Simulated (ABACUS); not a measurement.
**SnSb: tune calculation (part 1 of 2)**

The run: tune calculation of SnSb (2 atoms in the cell). Method and program: Kohn-Sham DFT of a periodic cell, LDA, PseudoDojo NC SR 0.4.1 LDA standard, no spin polarisation (ABACUS 3.10.1).

The structure derives from an entry of the Crystallography Open Database. It belongs to a series of runs on one base structure; here: mixing_gg0: 1.

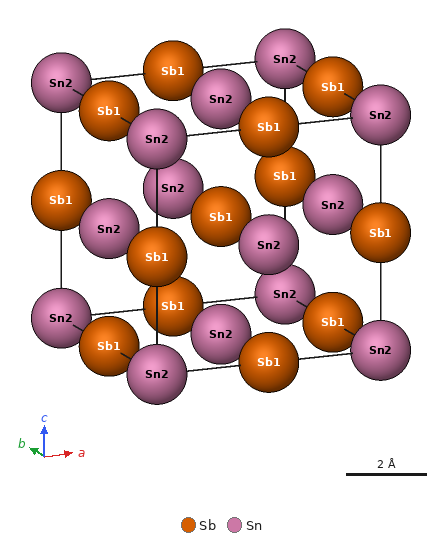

Fig. 1: The structure (spheres-only view of the cell 4 times as large as that of the calculation, set on its symmetry axes, seen slightly off an axis; atoms are numbered from 1 in the order of the input).

## Input
```
INPUT_PARAMETERS
suffix              SnSb
calculation         scf
basis_type          lcao
pseudo_dir          ./
orbital_dir         ./
symmetry            1
dft_functional      pz
ecutwfc             100
pseudo_rcut         10
nspin               1
nbands              19
ks_solver           scalapack_gvx
smearing_method     gauss
smearing_sigma      0.00734986
scf_thr             1e-07
scf_nmax            60
mixing_type         broyden
mixing_beta         0.7
cal_force           1
cal_stress          1
out_mul             1
mixing_gg0          1
```

## File STRU
```
ATOMIC_SPECIES
Sb 121.7600 Sb.upf
Sn 118.7100 Sn.upf

NUMERICAL_ORBITAL
Sb_confined-atom_8au_3s3p3d1f.orb
Sn_confined-atom_8au_3s3p3d1f.orb

LATTICE_CONSTANT
1.8897261246

LATTICE_VECTORS
0.0000000000 3.0650000000 3.0650000000
3.0650000000 0.0000000000 3.0650000000
3.0650000000 3.0650000000 0.0000000000

ATOMIC_POSITIONS
Direct

Sb
0.0
1
0.5000000000 0.5000000000 0.5000000000 1 1 1

Sn
0.0
1
0.0000000000 0.0000000000 0.0000000000 1 1 1
```

## File KPT
```
K_POINTS
0
Gamma
7 7 7 0 0 0
```

Launched with:
```bash
OMP_NUM_THREADS=1 mpirun -np 4 abacus > log
```

## Output
```
ABACUS v3.10.1

               Atomic-orbital Based Ab-initio Computation at UStc

 ------------------------------------------------------------------------------------

 READING GENERAL INFORMATION
                           global_out_dir = OUT.SnSb/
                           global_in_card = INPUT
                               pseudo_dir = ./
                              orbital_dir = ./
                                    DSIZE = 4
                                    GSIZE = 1

 READING UNITCELL INFORMATION
                                    ntype = 2
                  lattice constant (Bohr) = 1.88973
              lattice constant (Angstrom) = 1

 READING ATOM TYPE 1
                               atom label = Sb
                      L=0, number of zeta = 3
                      L=1, number of zeta = 3
                      L=2, number of zeta = 3
                      L=3, number of zeta = 1
             number of atom for this type = 1

 READING ATOM TYPE 2
                               atom label = Sn
                      L=0, number of zeta = 3
                      L=1, number of zeta = 3
                      L=2, number of zeta = 3
                      L=3, number of zeta = 1
             number of atom for this type = 1

                        TOTAL ATOM NUMBER = 2
DIRECT COORDINATES
    atom                   x                   y                   z     mag                  vx                  vy                  vz
taud_Sb1            0.5000000000        0.5000000000        0.5000000000  0.0000        0.0000000000        0.0000000000        0.0000000000
taud_Sn1            0.0000000000        0.0000000000        0.0000000000  0.0000        0.0000000000        0.0000000000        0.0000000000

                          Volume (Bohr^3) = 388.614
                             Volume (A^3) = 57.5865

 Lattice vectors: (Cartesian coordinate: in unit of a_0)
                   +0              +3.065              +3.065
               +3.065                  +0              +3.065
               +3.065              +3.065                  +0
 Reciprocal vectors: (Cartesian coordinate: in unit of 2 pi/a_0)
            -0.163132           +0.163132           +0.163132
            +0.163132           -0.163132           +0.163132
            +0.163132           +0.163132           -0.163132
 The esolver type has been set to : ksdft_lcao

                PAO radial cut off (Bohr) = 10

 Read in pseudopotential file is Sb.upf
                     pseudopotential type = NC
          exchange-correlation functional = SLAPWNOGXNOGC
                 nonlocal core correction = 1
                        valence electrons = 15
                                     lmax = 2
                           number of zeta = 3
                     number of projectors = 6
                           L of projector = 0
                           L of projector = 0
                           L of projector = 1
                           L of projector = 1
                           L of projector = 2
                           L of projector = 2
 XC functional updated to : pz
          exchange-correlation functional = PZ
                PAO radial cut off (Bohr) = 10

 Read in pseudopotential file is Sn.upf
                     pseudopotential type = NC
          exchange-correlation functional = SLAPWNOGXNOGC
                 nonlocal core correction = 1
                        valence electrons = 14
                                     lmax = 2
                           number of zeta = 3
                     number of projectors = 6
                           L of projector = 0
                           L of projector = 0
                           L of projector = 1
                           L of projector = 1
                           L of projector = 2
                           L of projector = 2
 XC functional updated to : pz
          exchange-correlation functional = PZ
     initial pseudo atomic orbital number = 18

 SETUP THE ELECTRONS NUMBER
            electron number of element Sb = 15
      total electron number of element Sb = 15
            electron number of element Sn = 14
      total electron number of element Sn = 14
            AUTOSET number of electrons:  = 29
                           occupied bands = 15
                                   NLOCAL = 68
                                   NBANDS = 19
                                   NBANDS = 19
                                   NLOCAL = 68

%%%%%%%%%%%%%%%%%%%%%%%%%%%%%%%%%%%%%%%%%%%%%%%%%%%%%%%%%%%%%%%%%%%%%%%%%%%%%%%%%%%%%%%%%%%%%%%%%%%%%%%%%%
 Warning: the number of valence electrons in pseudopotential > 5 for Sb: [Kr] 4d10 5s2 5p3
 Warning: the number of valence electrons in pseudopotential > 4 for Sn: [Kr] 4d10 5s2 5p2
 Pseudopotentials with additional electrons can yield (more) accurate outcomes, but may be less efficient.
 If you're confident that your chosen pseudopotential is appropriate, you can safely ignore this warning.
%%%%%%%%%%%%%%%%%%%%%%%%%%%%%%%%%%%%%%%%%%%%%%%%%%%%%%%%%%%%%%%%%%%%%%%%%%%%%%%%%%%%%%%%%%%%%%%%%%%%%%%%%%

 SETUP THE PLANE WAVE BASIS
 energy cutoff for charge/potential (unit:Ry) = 400
            fft grid for charge/potential = [ 54, 54, 54 ]
                        fft grid division = [ 2, 2, 2 ]
        big fft grid for charge/potential = [ 27, 27, 27 ]
                                     nbxx = 5103
                                     nrxx = 40824

 SETUP PLANE WAVES FOR CHARGE/POTENTIAL
                    number of plane waves = 52345
                         number of sticks = 1843

 PARALLEL PW FOR CHARGE/POTENTIAL
     PROC   COLUMNS(POT)             PW
        1            460          13086
        2            461          13086
        3            461          13087
        4            461          13086
 --------------- sum -------------------
        4           1843          52345
                            number of |g| = 450
                                  max |g| = 36.086
                                  min |g| = 0.0798363

----------- Double Check Mixing Parameters Begin ------------
mixing_type: broyden
mixing_beta: 0.7
mixing_gg0: 1
mixing_gg0_min: 0.1
mixing_ndim: 8
----------- Double Check Mixing Parameters End ------------

 LATTICE VECTORS: (CARTESIAN COORDINATE: IN UNIT OF A0)
                   +0              +3.065              +3.065
               +3.065                  +0              +3.065
               +3.065              +3.065                  +0
                       right hand lattice = 1
                                   NORM_A = 4.33456
                                   NORM_B = 4.33456
                                   NORM_C = 4.33456
                           ALPHA (DEGREE) = 60
                           BETA  (DEGREE) = 60
                           GAMMA (DEGREE) = 60

 The lattice vectors have been changed (STRU_SIMPLE.cif)

(for optimal symmetric configuration:)
                             BRAVAIS TYPE = 3
                     BRAVAIS LATTICE NAME = 03. Cubic F (face-centered)
                                    ibrav = 3
                                    IBRAV = 3
                                  BRAVAIS = FACE CENTERED CUBIC
                       LATTICE CONSTANT A = 6.13
Original cell was already a primitive cell.
                        ROTATION MATRICES = 48
              PURE POINT GROUP OPERATIONS = 48
                   SPACE GROUP OPERATIONS = 48
                              POINT GROUP = O_h
               POINT GROUP IN SPACE GROUP = O_h

 SETUP K-POINTS
                                    nspin = 1
                   Input type of k points = Monkhorst-Pack(Gamma)
                                   nkstot = 343
                       right hand lattice = 1
(for reciprocal lattice: )
                             BRAVAIS TYPE = 2
                     BRAVAIS LATTICE NAME = 02. Cubic I (body-centered)
                                    ibrav = 2
                       right hand lattice = 1
(for k-lattice: )
                             BRAVAIS TYPE = 2
                     BRAVAIS LATTICE NAME = 02. Cubic I (body-centered)
                                    ibrav = 2
                       right hand lattice = 1
                        ROTATION MATRICES = 48
                               nkstot_ibz = 20
K-POINTS REDUCTION ACCORDING TO SYMMETRY
     IBZ    DIRECT_X    DIRECT_Y    DIRECT_Z  WEIGHT  ibz2bz
       1  0.00000000  0.00000000  0.00000000  0.0029       0
       2  0.14285714  0.14285714  0.14285714  0.0233       1
       3  0.28571429  0.28571429  0.28571429  0.0233       2
       4  0.42857143  0.42857143  0.42857143  0.0233       3
       5  0.14285714  0.14285714  0.00000000  0.0175       8
       6  0.28571429  0.14285714  0.28571429  0.0700       9
       7  0.42857143  0.28571429  0.42857143  0.0700      10
       8 -0.42857143  0.42857143  0.42857143  0.0700      11
       9  0.42857143  0.28571429  0.28571429  0.0700      12
      10  0.28571429  0.14285714  0.14285714  0.0350      13
      11  0.28571429  0.28571429  0.00000000  0.0175      16
      12  0.42857143  0.42857143  0.14285714  0.0700      17
      13 -0.28571429  0.42857143  0.42857143  0.0700      18
      14 -0.42857143  0.28571429  0.28571429  0.0350      19
      15  0.42857143  0.42857143  0.00000000  0.0175      24
      16 -0.14285714  0.42857143  0.42857143  0.0350      25
      17  0.42857143  0.28571429  0.14285714  0.0700      66
      18 -0.42857143  0.42857143  0.28571429  0.1399      67
      19 -0.42857143  0.42857143  0.14285714  0.0700      74
      20 -0.28571429  0.42857143  0.28571429  0.0700      75

                               nkstot now = 20
[... K-POINTS DIRECT COORDINATES: 20 rows ...]

           k-point number in this process = 20
       minimum distributed K point number = 20
[... stars of the k points ...]

[... K-POINTS CARTESIAN COORDINATES: 20 rows ...]

[... K-POINTS DIRECT COORDINATES: 20 rows ...]

 SETUP PLANE WAVES FOR WAVE FUNCTIONS
     energy cutoff for wavefunc (unit:Ry) = 100
              fft grid for wave functions = [ 54, 54, 54 ]
                    number of plane waves = 8099
                         number of sticks = 535

 PARALLEL PW FOR WAVE FUNCTIONS
     PROC   COLUMNS(POT)             PW
        1            134           2025
        2            134           2025
        3            134           2025
        4            133           2024
 --------------- sum -------------------
        4            535           8099

 SET NONLOCAL PSEUDOPOTENTIAL PROJECTORS
 SET NONLOCAL PSEUDOPOTENTIAL PROJECTORS
 max number of nonlocal projetors among all species is 6

 -------------------------------------------
 SELF-CONSISTENT
 -------------------------------------------

 SETUP SEARCHING RADIUS FOR PROGRAM TO SEARCH ADJACENT ATOMS
                  longest orb rcut (Bohr) = 8
   longest nonlocal projector rcut (Bohr) = 2.66
                     search radius (Bohr) = 21.3
              searching radius is (Bohr)) = 21.3
         searching radius unit is (Bohr)) = 1.89
                         PeriodicBoundary = 1
                        Radius(unit:lat0) = 11.3
                                   glayer = [ 5, 5, 5 ]
                             glayer_minus = [ 4, 4, 4 ]

Find the coordinate range of the input atom(unit:lat0).
                                  min_tau = [ -24.5, -24.5, -24.5 ]
                                  max_tau = [ 27.6, 27.6, 27.6 ]
                                BoxNumber = [ 9, 9, 9 ]

 SETUP EXTENDED REAL SPACE GRID FOR GRID INTEGRATION
                          real space grid = [ 54, 54, 54 ]
                 big cell numbers in grid = [ 27, 27, 27 ]
             meshcell numbers in big cell = [ 2, 2, 2 ]
                        extended fft grid = [ 33, 33, 33 ]
                dimension of extened grid = [ 94, 94, 94 ]
                            UnitCellTotal = 125
              Atom number in sub-FFT-grid = 2
    Local orbitals number in sub-FFT-grid = 68
                                ParaV.nnr = 72250
                                 init_chg = atomic

 LCAO ALGORITHM --------------- ION=   1  ELEC=   1--------------------------------

 Density error is 0.0217560414682
----------------------------------------------------------
     Energy           Rydberg                 eV
----------------------------------------------------------
 E_KohnSham     -338.5944659353      -4606.8140479867
 E_Harris       -338.9290597412      -4611.3664302621
 E_Fermi        0.7384152986         10.0466555509
----------------------------------------------------------

 LCAO ALGORITHM --------------- ION=   1  ELEC=   2--------------------------------

 Density error is 0.00724030083483
----------------------------------------------------------
     Energy           Rydberg                 eV
```
